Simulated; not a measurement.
# Hf: single-point calculation

The run: single-point calculation of Hf (Fm-3m, 8 atoms in the cell). Method and program: DFT PBE, scalar-relativistic, plane waves, PAW, no spin polarisation.

The structure derives from an entry of the Crystallography Open Database. It belongs to a series of runs on one base structure; here: the host in the larger cell, on the changed cell's mesh. Figures and captions count atoms from 1; the log counts them from 0 in places.

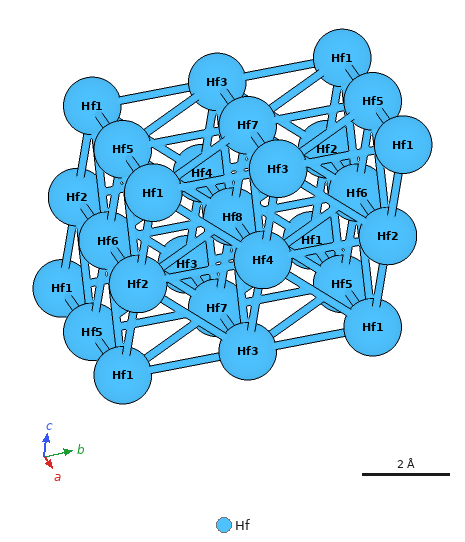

Figure 1. The structure as given in the input (ball-and-stick view of the cell of the calculation, seen slightly off an axis; atoms are numbered from 1 in the order of the input).

Summary:

```json
{"quantity": "outcome", "value": "converged"}
{"quantity": "space group (tolerance 0.01 Å)", "value": "Fm-3m (225)"}
{"quantity": "electrons treated", "value": "208"}
{"quantity": "free energy", "value": "−125770.3460 eV"}
{"quantity": "Fermi energy", "value": "19.553 eV"}
{"quantity": "gap on the k-point mesh", "value": "none (metallic)"}
{"quantity": "pressure", "value": "−0.17 GPa"}
{"quantity": "largest force (length of the vector)", "value": "under 0.001 eV/Å"}
{"quantity": "hardware", "value": "2 threads of Arm Neoverse V2, 24 GiB of memory available, shared host"}
{"quantity": "wall time", "value": "7.3 s (CPU time 14 s)"}
{"quantity": "peak memory", "value": "0.69 GiB"}
```

Remarks:

Spin–orbit coupling is left out, which matters for Hf.

The input:
```yaml
crystal:
  lattice:
    - [0.0, 4.4860636557, 4.4860636557]
    - [4.4860636557, 0.0, 4.4860636557]
    - [4.4860636557, 4.4860636557, 0.0]
  atoms:
    - { symbol: Hf, position: [0.0, 0.0, 0.0] }
    - { symbol: Hf, position: [0.0, 0.0, 0.5] }
    - { symbol: Hf, position: [0.0, 0.5, 0.0] }
    - { symbol: Hf, position: [0.0, 0.5, 0.5] }
    - { symbol: Hf, position: [0.5, 0.0, 0.0] }
    - { symbol: Hf, position: [0.5, 0.0, 0.5] }
    - { symbol: Hf, position: [0.5, 0.5, 0.0] }
    - { symbol: Hf, position: [0.5, 0.5, 0.5] }
basis:
  ecutwfc: 420
kpoints:
  mp_grid: { grid: [6, 6, 6] }
hamiltonian:
  xc: pbe
scf:
  occupations: { method: gaussian, width: 0.1 }
output:
  forces: true
  stress: true
  eigenvalues: true
```

Launch command:
```bash
dft run input.yaml --threads 2 --pin off --max-ram 5120MiB --backend cpu --events-out ev --progress --plain --runs-dir out
```

Log:
```
Engine: dft, aarch64-unknown-linux-gnu
Pseudopotentials: kind: paw
Pseudopotential: Hf, paw, valence charge 26, recommended cutoff 420 eV (normal), Hf.paw
Functional definition: PBE
  parameter kappa = 0.804
  parameter beta = 0.06672455060314922
  exchange = pbe_x(kappa = kappa, mu = beta*pi^2/3)
  correlation = pbe_c(beta = beta)
Crystal: 8 atoms, lattice volume = 180.562 Å³
Basis set: ecut = 420 eV, 3527 PW (Γ), exchange–correlation on 90×90×90 points (8 copies of the dense FFT grid, shifted against one another)
Bands: 125, of which v1, the nominal top of the filled ones, is band 104 counted from 1 (103 counted from 0)
Symmetry: 384 space group operations
Space group: Fm-3m (ITA 225), of the structure as read, at distance tolerance 5.7e-5 Å
k-points: 16 of 216
Non-local potential: Hf, projectors of the file, l = 0: 3, l = 1: 2, l = 2: 2, l = 3: 3
PAW form: soft (Blöchl's): semilocal exchange-correlation on the pseudo side does not see the compensation charge
PAW one-centre angular grid: Hf, 590 points (default); XC on 64 Gauss nodes
Initial density: superposition of atomic densities (neutral atoms: chi_scale 0, normalization atom), corrected by the library's trained network
Initial wavefunctions: pseudopotential atomic-orbital guess
Functional: x = pbe(κ = 0.804, μ = 0.2195149727645171), c = pbe(β = 0.06672455060314922)
SCF iter   1: F=—  HF=-125770.343506 eV  |F-HF|=—  |Δ(HF+E_count)|=         —  Δρ=2.07e-3  dr2=4.07e-3  ethr=1.77e-3  ⟨swp⟩=4.4  Hψ=5634  notcnv=0  defer=5
preconditioner: auto → Kerker (q_TF=auto, 2.793 Å⁻¹)  [metal: Δε(μ)=0.030 eV  Ē_g=17.106 eV  σ=0.100 eV  W_gap=0.17  n_scr=58 (ndim 8)  ℏωp=38.3 eV  f_vac=0.000  D(μ)=12.80/eV (n_scr^D=136)]
SCF iter   2: F=—  HF=-125770.345272 eV  |F-HF|=—  |Δ(HF+E_count)|=   1.77e-3  Δρ=1.31e-3  dr2=1.76e-3  ethr=1.96e-6  ⟨swp⟩=2.0  Hψ=3854  notcnv=0  defer=10
SCF iter   3: F=—  HF=-125770.345896 eV  |F-HF|=—  |Δ(HF+E_count)|=   6.24e-4  Δρ=1.77e-4  dr2=5.57e-5  ethr=8.47e-7  ⟨swp⟩=2.0  Hψ=2703  notcnv=0  defer=10
SCF iter   4: F=—  HF=-125770.346003 eV  |F-HF|=—  |Δ(HF+E_count)|=   1.06e-4  Δρ=7.52e-5  dr2=6.86e-6  ethr=2.68e-8  ⟨swp⟩=2.6  Hψ=3577  notcnv=0  defer=10
SCF iter   5: F=—  HF=-125770.346007 eV  |F-HF|=—  |Δ(HF+E_count)|=   4.80e-6  Δρ=3.36e-5  dr2=1.33e-6  ethr=3.30e-9  ⟨swp⟩=2.1  Hψ=3476  notcnv=0  defer=10
SCF iter   6: F=—  HF=-125770.346006 eV  |F-HF|=—  |Δ(HF+E_count)|=   1.40e-6  Δρ=1.17e-5  dr2=1.43e-7  ethr=6.41e-10  ⟨swp⟩=2.9  Hψ=3996  notcnv=0  defer=10
SCF iter   7: F=-125770.346006 eV  HF=-125770.346006 eV  |F-HF|=5.56e-9  |Δ(HF+E_count)|=   1.81e-7  Δρ=3.16e-6  dr2=1.64e-8  ethr=4.81e-11  ⟨swp⟩=9.7  Hψ=9342  notcnv=0
SCF 1 converged in 7 iterations: F = -125770.346006 eV  dr2 = 1.64e-8
  greatest PAW one-centre occupation: 0.998 electrons in one spin orbital (limit 2), on the Hf atom at site 7 (counted from 0), in its partial waves of l = 0
SCF converged after 7 iterations
Free energy (F): -125770.346006 eV
Harris-Foulkes:  -125770.346006 eV  (|F-HF|=5.56e-9)
Internal energy: -125770.281775 eV  (E = F + TS)
E sigma→0 (E₀):  -125770.313890 eV
Entropy (-TS):   -0.064231 eV (-8.029 meV/atom)
Fermi energy:    19.553481 eV
--- Per-component energies (eV) ---
  E_band       = 248.960468
  E_kinetic    = 3392.127980
  E_local      = -40745.973028  (includes V_loc(G=0)·N_el)
  E_nonlocal   = -9955.295180
  E_hartree    = 19154.547277
  E_xc         = -2399.965767
  E_vxc        = -2128.379480  (∫ρ·V_xc dr)
  E_paw        = -55421.564062  (= ΣΔE_a)
  E_vpaw       = 11377.403459  (= ΣTr[D̂ρ^β])
  E_aug_tail   = -0.000010  (compensation charges beyond the density's cutoff)
  E_ewald      = -39794.158984
  E_smearing   = -0.064231  (= −TS)
  E_closure    = -0.000000  (closes the sum)
  Σ components = -125770.346006   (vs F -125770.346006, Δ=0.00e0)
--- Forces (eV/Å), atoms counted from 1 ---
  atom   1  Hf     0.00000000    -0.00000000     0.00000000
  atom   2  Hf     0.00000000    -0.00000000     0.00000000
  atom   3  Hf     0.00000000    -0.00000000    -0.00000000
  atom   4  Hf     0.00000000     0.00000000    -0.00000000
  atom   5  Hf     0.00000000     0.00000000     0.00000000
  atom   6  Hf     0.00000000    -0.00000000     0.00000000
  atom   7  Hf     0.00000000    -0.00000000    -0.00000000
  atom   8  Hf     0.00000000    -0.00000000     0.00000000
  max |Σ_I F_I| component: 7.68e-28 eV/Å
--- Stress (GPa, compression-positive) ---
       -0.169495       0.000000       0.000000
       -0.000000      -0.169495       0.000000
        0.000000       0.000000      -0.169495
  P = ⅓ Tr σ = -0.1695 GPa (-1.695 kbar)
--- Band table (eV; the first three rows and the last of 16) ---
  k-point 0: bands = ["-42.2070", "-42.1471", "-42.1471", "-42.1471", "-42.1471", "-42.1274", "-42.1274", "-42.1274", "-11.2800", "-11.2800", "-11.2800", "-11.2800", "-11.2307", "-11.2307", "-11.2307", "-10.7751", "-10.7751", "-10.7751", "-10.7751", "-10.7751", "-10.7751", "-10.5959", "-10.5959", "-10.5959", "-10.5959", "-10.5959", "-10.5959", "-10.5959", "-10.5959", "-10.4903", "-10.4903", "-10.4903", "7.8242", "7.8242", "7.8242", "7.8242", "7.8270", "7.8472", "7.8472", "7.8472", "7.8474", "7.8474", "7.8474", "7.8474", "7.8474", "7.8474", "7.8474", "7.8474", "7.8488", "7.8488", "7.8488", "7.8673", "7.8673", "7.8673", "7.8673", "7.8673", "7.8673", "7.8729", "7.8729", "7.8729", "7.8840", "7.8840", "7.8840", "7.8840", "7.8840", "7.8840", "7.8947", "7.8947", "7.8947", "7.8947", "7.8947", "7.8947", "7.8947", "7.8947", "7.8947", "7.8947", "7.8947", "7.8947", "7.9050", "7.9050", "7.9050", "7.9185", "7.9185", "7.9185", "7.9212", "7.9212", "7.9212", "7.9212", "12.3593", "15.9226", "15.9226", "15.9226", "15.9226", "16.3145", "16.3145", "16.3145", "17.4301", "17.4301", "17.4301", "20.0800", "20.0800", "20.0800", "20.0800", "20.7075", "20.7075", "20.7075", "20.7075", "20.7075", "20.7075", "20.7075", "20.7075", "20.9242", "20.9242", "20.9242", "22.0037", "22.0037", "22.0037", "23.6857", "23.6857", "25.7753", "25.7753", "25.7753", "25.7753", "25.7753", "25.7753"]
  k-point 1: bands = ["-42.2030", "-42.1511", "-42.1458", "-42.1458", "-42.1458", "-42.1287", "-42.1287", "-42.1287", "-11.2576", "-11.2576", "-11.2576", "-11.2301", "-11.2059", "-11.2059", "-11.2059", "-10.7936", "-10.7936", "-10.7936", "-10.7633", "-10.7633", "-10.7633", "-10.6295", "-10.6295", "-10.6295", "-10.6081", "-10.6081", "-10.6081", "-10.5889", "-10.5889", "-10.5464", "-10.4974", "-10.4974", "7.8255", "7.8278", "7.8278", "7.8278", "7.8303", "7.8464", "7.8481", "7.8481", "7.8481", "7.8482", "7.8482", "7.8482", "7.8498", "7.8498", "7.8503", "7.8503", "7.8503", "7.8511", "7.8511", "7.8653", "7.8653", "7.8653", "7.8694", "7.8694", "7.8694", "7.8721", "7.8721", "7.8721", "7.8821", "7.8821", "7.8821", "7.8843", "7.8843", "7.8843", "7.8900", "7.8922", "7.8922", "7.8931", "7.8931", "7.8931", "7.8937", "7.8937", "7.8937", "7.8951", "7.8951", "7.8951", "7.9037", "7.9037", "7.9037", "7.9138", "7.9138", "7.9168", "7.9168", "7.9168", "7.9186", "7.9210", "12.5981", "15.7574", "16.1268", "16.1268", "16.1268", "16.4573", "16.4573", "16.4573", "17.5702", "17.5702", "17.5702", "19.7147", "19.7147", "19.7147", "19.8174", "20.5961", "20.5961", "20.5961", "20.6882", "20.7987", "20.7987", "20.9161", "20.9161", "20.9161", "21.0383", "21.0383", "21.5102", "21.5102", "21.5102", "23.5668", "23.5668", "25.1236", "25.1236", "25.1236", "25.3663", "25.3663", "25.7979"]
  k-point 2: bands = ["-42.1921", "-42.1621", "-42.1422", "-42.1422", "-42.1422", "-42.1323", "-42.1323", "-42.1323", "-11.2005", "-11.2005", "-11.2005", "-11.1539", "-11.1539", "-11.1539", "-11.0916", "-10.8267", "-10.8267", "-10.8267", "-10.7309", "-10.7309", "-10.7309", "-10.7152", "-10.7152", "-10.7152", "-10.6973", "-10.6413", "-10.6413", "-10.6413", "-10.5698", "-10.5698", "-10.5169", "-10.5169", "7.8290", "7.8359", "7.8379", "7.8379", "7.8379", "7.8483", "7.8502", "7.8502", "7.8502", "7.8505", "7.8505", "7.8505", "7.8523", "7.8523", "7.8523", "7.8567", "7.8567", "7.8602", "7.8602", "7.8604", "7.8604", "7.8604", "7.8653", "7.8653", "7.8653", "7.8771", "7.8771", "7.8771", "7.8775", "7.8812", "7.8812", "7.8812", "7.8853", "7.8853", "7.8853", "7.8864", "7.8864", "7.8890", "7.8890", "7.8890", "7.8910", "7.8910", "7.8910", "7.8964", "7.8964", "7.8964", "7.9009", "7.9009", "7.9009", "7.9016", "7.9016", "7.9051", "7.9051", "7.9051", "7.9191", "7.9205", "13.2693", "15.1706", "16.6432", "16.6432", "16.6432", "16.8134", "16.8134", "16.8134", "17.9416", "17.9416", "17.9416", "19.0072", "19.0072", "19.0072", "19.5172", "20.1575", "20.1861", "20.1861", "20.1861", "20.5075", "20.5075", "20.5075", "21.0367", "21.0367", "21.2652", "21.2652", "21.5292", "21.5292", "21.5292", "23.4111", "23.4111", "23.7720", "23.7720", "23.7720", "24.4827", "24.4827", "25.8628"]
  k-point 15: bands = ["-42.1645", "-42.1645", "-42.1572", "-42.1572", "-42.1372", "-42.1372", "-42.1300", "-42.1300", "-11.0707", "-11.0707", "-11.0377", "-11.0377", "-11.0042", "-11.0042", "-10.9828", "-10.9828", "-10.9251", "-10.9251", "-10.9158", "-10.9158", "-10.7372", "-10.7372", "-10.7294", "-10.7294", "-10.6598", "-10.6598", "-10.6550", "-10.6550", "-10.6092", "-10.6092", "-10.5828", "-10.5828", "7.8429", "7.8429", "7.8453", "7.8453", "7.8485", "7.8485", "7.8510", "7.8510", "7.8586", "7.8586", "7.8593", "7.8593", "7.8594", "7.8594", "7.8611", "7.8611", "7.8641", "7.8641", "7.8652", "7.8652", "7.8690", "7.8690", "7.8692", "7.8692", "7.8703", "7.8703", "7.8723", "7.8723", "7.8740", "7.8740", "7.8749", "7.8749", "7.8753", "7.8753", "7.8773", "7.8773", "7.8803", "7.8803", "7.8825", "7.8825", "7.8846", "7.8846", "7.8887", "7.8887", "7.8892", "7.8892", "7.8973", "7.8973", "7.8985", "7.8985", "7.9010", "7.9010", "7.9042", "7.9042", "7.9043", "7.9043", "15.0722", "15.0722", "15.7332", "15.7332", "17.6256", "17.6256", "17.9679", "17.9679", "18.6821", "18.6821", "18.7260", "18.7260", "18.8950", "18.8950", "19.0549", "19.0549", "19.1633", "19.1633", "19.2029", "19.2029", "20.1404", "20.1404", "20.6641", "20.6641", "22.2918", "22.2918", "22.3671", "22.3671", "22.4095", "22.4095", "22.6487", "22.6487", "22.6518", "22.6518", "22.8398", "22.8398", "24.2545"]
```

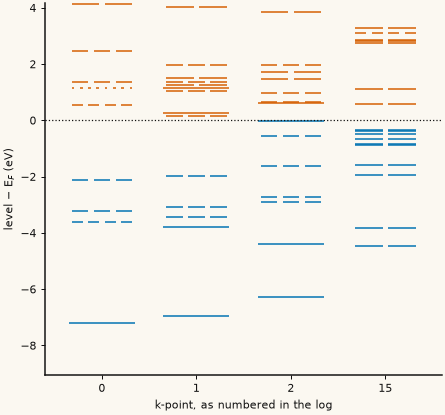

Figure 2. Kohn–Sham levels near the Fermi level (dotted) at the few k-points that the log prints; levels within 0.02 eV of each other stand side by side. The system is metallic on the full mesh.
